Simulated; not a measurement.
# ZrN: a two-dimensional strain map, part 2 of 2

This session takes ZrN and sets out to map the energy over biaxial and axial strain.

DFT PBEsol, scalar-relativistic, plane waves, PAW. The steps go on from the part before.

## Step 17: p = 0.000, q = -0.040

input.yaml reads:

```yaml
crystal:
  lattice:
    - [0.0, 2.28423, 2.1928608]
    - [2.28423, 0.0, 2.1928608]
    - [2.28423, 2.28423, 0.0]
  atoms:
    - { symbol: Zr, position: [0.0, 0.0, 0.0] }
    - { symbol: "N", position: [0.5, 0.5, 0.5] }
basis:
  ecutwfc: 420
kpoints:
  mp_grid: { grid: [18, 18, 18] }
hamiltonian:
  xc: pbesol
scf:
  occupations: { method: gaussian, width: 0.15 }
output:
  forces: true
  stress: true
  eigenvalues: true
```

Output, shortened:

```text
[...]
SCF converged after 6 iterations
Free energy (F): -4510.915113 eV
[...]
E sigma→0 (E₀):  -4510.911730 eV
Entropy (-TS):   -0.006765 eV (-3.383 meV/atom)
Fermi energy:    18.507483 eV
[...]
--- Forces (eV/Å), atoms counted from 1 ---
  atom   1  Zr    -0.00000000     0.00000000     0.00000000
  atom   2  N      0.00000000    -0.00000000    -0.00000000
[...]
--- Stress (GPa, compression-positive) ---
        1.984102       0.000000      -0.000000
        0.000000       1.984102      -0.000000
       -0.000000      -0.000000      25.373612
  P = ⅓ Tr σ = 9.7806 GPa (97.806 kbar)
--- Band table (eV; the first three rows and the last of 480) ---
  k-point 0: bands = ["-30.7943", "-8.3879", "-8.3866", "-8.3866", "2.0763", "15.7264", "15.7264", "15.9856", "17.9324", "17.9324", "18.3724", "19.9250", "20.1541"]
[...]
```

It took 3.3 s on 1 thread of an x86-64 CPU, shared host; peak memory 0.48 GiB.

## Step 18: At p = 0.000, q = 0.040

Changes to input.yaml since step 17:

```diff
@@ -2,4 +2,4 @@
   lattice:
-    - [0.0, 2.28423, 2.1928608]
-    - [2.28423, 0.0, 2.1928608]
+    - [0.0, 2.28423, 2.3755992]
+    - [2.28423, 0.0, 2.3755992]
     - [2.28423, 2.28423, 0.0]
```

Output, shortened:

```text
[...]
SCF converged after 6 iterations
Free energy (F): -4510.903081 eV
[...]
E sigma→0 (E₀):  -4510.899241 eV
Entropy (-TS):   -0.007679 eV (-3.839 meV/atom)
Fermi energy:    17.002323 eV
[...]
--- Forces (eV/Å), atoms counted from 1 ---
  atom   1  Zr     0.00000000     0.00000000     0.00000000
  atom   2  N      0.00000000    -0.00000000    -0.00000000
[...]
--- Stress (GPa, compression-positive) ---
       -6.794299       0.000000      -0.000000
        0.000000      -6.794299      -0.000000
       -0.000000      -0.000000     -20.157364
  P = ⅓ Tr σ = -11.2487 GPa (-112.487 kbar)
--- Band table (eV; the first three rows and the last of 480) ---
  k-point 0: bands = ["-32.5190", "-10.2148", "-10.1848", "-10.1848", "0.9072", "14.3009", "14.4638", "14.4638", "16.3420", "16.7370", "16.7370", "18.0242", "18.7522"]
[...]
```

Run time: 3.5 s. Hardware: 1 thread of an x86-64 CPU, shared host; peak memory 0.49 GiB.

## Step 19: At p = 0.040, q = -0.080

Changes to input.yaml since step 18:

```diff
@@ -2,5 +2,5 @@
   lattice:
-    - [0.0, 2.28423, 2.3755992]
-    - [2.28423, 0.0, 2.3755992]
-    - [2.28423, 2.28423, 0.0]
+    - [0.0, 2.3755992, 2.1014916]
+    - [2.3755992, 0.0, 2.1014916]
+    - [2.3755992, 2.3755992, 0.0]
   atoms:
```

Output, shortened:

```text
[...]
SCF converged after 6 iterations
Free energy (F): -4510.584721 eV
[...]
E sigma→0 (E₀):  -4510.580799 eV
Entropy (-TS):   -0.007845 eV (-3.922 meV/atom)
Fermi energy:    17.879614 eV
[...]
--- Forces (eV/Å), atoms counted from 1 ---
  atom   1  Zr    -0.00000000     0.00000000    -0.00000000
  atom   2  N      0.00000000     0.00000000     0.00000000
[...]
--- Stress (GPa, compression-positive) ---
      -15.345489       0.000000       0.000000
        0.000000     -15.345489       0.000000
        0.000000       0.000000      54.974031
  P = ⅓ Tr σ = 8.0944 GPa (80.944 kbar)
--- Band table (eV; the first three rows and the last of 480) ---
  k-point 0: bands = ["-31.5094", "-9.2003", "-9.1525", "-9.1525", "1.5097", "14.9332", "14.9332", "15.7457", "17.0920", "17.0920", "18.3179", "18.3645", "18.6505"]
[...]
```

Run time: 3.3 s. Hardware: 1 thread of an x86-64 CPU, shared host; peak memory 0.48 GiB.

## Step 20: Point p = 0.040, q = 0.000

Changes to input.yaml since step 19:

```diff
@@ -2,4 +2,4 @@
   lattice:
-    - [0.0, 2.3755992, 2.1014916]
-    - [2.3755992, 0.0, 2.1014916]
+    - [0.0, 2.3755992, 2.28423]
+    - [2.3755992, 0.0, 2.28423]
     - [2.3755992, 2.3755992, 0.0]
```

Output, shortened:

```text
[...]
SCF converged after 6 iterations
Free energy (F): -4510.806236 eV
[...]
E sigma→0 (E₀):  -4510.802257 eV
Entropy (-TS):   -0.007958 eV (-3.979 meV/atom)
Fermi energy:    16.285624 eV
[...]
--- Forces (eV/Å), atoms counted from 1 ---
  atom   1  Zr    -0.00000000     0.00000000     0.00000000
  atom   2  N      0.00000000    -0.00000000     0.00000000
[...]
--- Stress (GPa, compression-positive) ---
      -23.097182       0.000000       0.000000
        0.000000     -23.097182       0.000000
        0.000000       0.000000     -10.863524
  P = ⅓ Tr σ = -19.0193 GPa (-190.193 kbar)
--- Band table (eV; the first three rows and the last of 480) ---
  k-point 0: bands = ["-33.3368", "-11.0517", "-11.0517", "-11.0279", "0.3765", "13.7058", "13.7058", "13.8672", "15.7911", "15.7911", "16.1556", "17.4870", "17.5581"]
[...]
```

Wall time 3.5 s (1 thread of an x86-64 CPU, shared host); peak memory 0.5 GiB.

## Step 21: p = 0.040, q = 0.080

Changes to input.yaml since step 20:

```diff
@@ -2,4 +2,4 @@
   lattice:
-    - [0.0, 2.3755992, 2.28423]
-    - [2.3755992, 0.0, 2.28423]
+    - [0.0, 2.3755992, 2.4669684]
+    - [2.3755992, 0.0, 2.4669684]
     - [2.3755992, 2.3755992, 0.0]
```

Output, shortened:

```text
[...]
SCF converged after 6 iterations
Free energy (F): -4510.484211 eV
[...]
E sigma→0 (E₀):  -4510.479740 eV
Entropy (-TS):   -0.008942 eV (-4.471 meV/atom)
Fermi energy:    14.953057 eV
[...]
--- Forces (eV/Å), atoms counted from 1 ---
  atom   1  Zr    -0.00000000     0.00000000    -0.00000000
  atom   2  N      0.00000000     0.00000000     0.00000000
[...]
--- Stress (GPa, compression-positive) ---
      -28.598147       0.000000       0.000000
        0.000000     -28.598147       0.000000
        0.000000       0.000000     -34.621431
  P = ⅓ Tr σ = -30.6059 GPa (-306.059 kbar)
--- Band table (eV; the first three rows and the last of 480) ---
  k-point 0: bands = ["-34.8857", "-12.6659", "-12.6244", "-12.6244", "-0.5971", "12.4825", "12.5799", "12.5799", "14.3875", "14.7153", "14.7153", "15.7194", "16.4289"]
[...]
```

Wall time 3.7 s (1 thread of an x86-64 CPU, shared host); peak memory 0.51 GiB.

## Step 22: Point p = 0.080, q = -0.040

Changes to input.yaml since step 21:

```diff
@@ -2,5 +2,5 @@
   lattice:
-    - [0.0, 2.3755992, 2.4669684]
-    - [2.3755992, 0.0, 2.4669684]
-    - [2.3755992, 2.3755992, 0.0]
+    - [0.0, 2.4669684, 2.1928608]
+    - [2.4669684, 0.0, 2.1928608]
+    - [2.4669684, 2.4669684, 0.0]
   atoms:
```

Output, shortened:

```text
[...]
SCF converged after 6 iterations
Free energy (F): -4510.483355 eV
[...]
E sigma→0 (E₀):  -4510.478914 eV
Entropy (-TS):   -0.008881 eV (-4.441 meV/atom)
Fermi energy:    15.726975 eV
[...]
--- Forces (eV/Å), atoms counted from 1 ---
  atom   1  Zr    -0.00000000    -0.00000000     0.00000000
  atom   2  N      0.00000000     0.00000000    -0.00000000
[...]
--- Stress (GPa, compression-positive) ---
      -31.350867       0.000000       0.000000
        0.000000     -31.350867       0.000000
        0.000000       0.000000       5.800545
  P = ⅓ Tr σ = -18.9671 GPa (-189.671 kbar)
--- Band table (eV; the first three rows and the last of 480) ---
  k-point 0: bands = ["-33.9747", "-11.7373", "-11.7373", "-11.6959", "-0.1086", "13.0502", "13.0502", "13.5568", "15.0565", "15.0565", "15.9070", "16.0687", "16.3902"]
[...]
```

It took 3.5 s on 1 thread of an x86-64 CPU, shared host; peak memory 0.5 GiB.

## Step 23: All points together

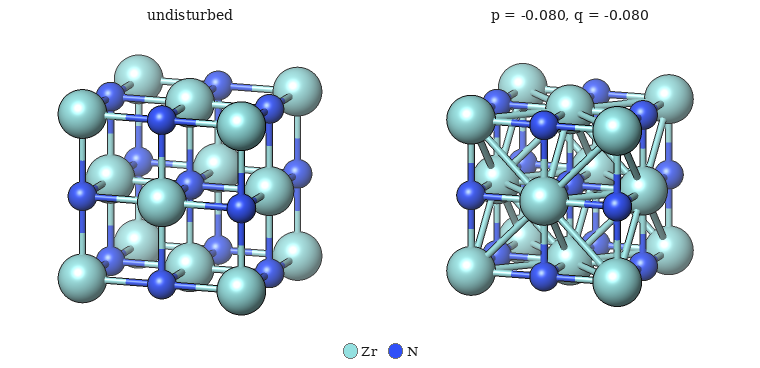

The undisturbed cell and the costliest point of the scan, at one scale, with neighbouring cells.

Energy above the undisturbed cell in meV/atom; points alike by symmetry are filled in, and a dash was not computed:

```csv
p \ q,-0.080,-0.040,0.000,0.040,0.080
-0.080,680.7,483.3,398.1,386.0,414.6
-0.040,300.4,–,75.3,–,141.3
0.000,167.1,30.2,0.0,36.2,112.8
0.040,195.4,–,84.6,–,245.6
0.080,325.6,246.1,269.4,–,477.9
```

Pressure in GPa:

```csv
p \ q,-0.080,-0.040,0.000,0.040,0.080
-0.080,107.2,82.3,64.7,52.1,43.4
-0.040,59.4,–,23.4,–,6.3
0.000,28.2,9.8,-2.8,-11.2,-16.8
0.040,8.1,–,-19.0,–,-30.6
0.080,-4.4,-19.0,-28.6,–,-38.3
```

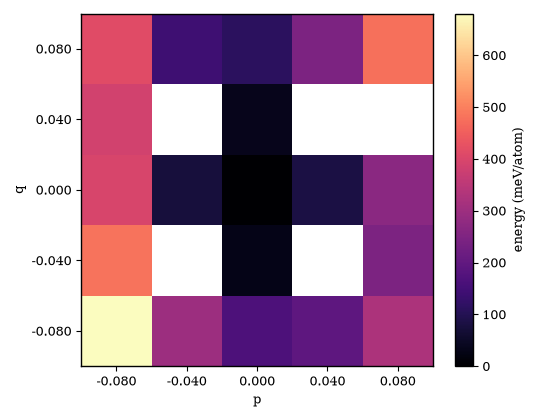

The energy map; blank cells were not computed.

## Step 24: Summary of results

What follows sums up all 2 parts.

| quantity | value |
| --- | --- |
| highest point | 680.7 meV/atom at (p, q) = (-0.080, -0.080) |
| lowest point away from the origin | 30.2 meV/atom at (0.000, -0.040) |

**Reading.** The undisturbed cell is the lowest computed point. At |p| = |q| = 0.080, points where p and q have the same sign cost 579.3 meV/atom on average, those of opposite sign 370.1: stretching in the plane is cheaper with a contraction along z. The final runs have no spin polarisation, so no magnetic state was tried and one may lie lower.
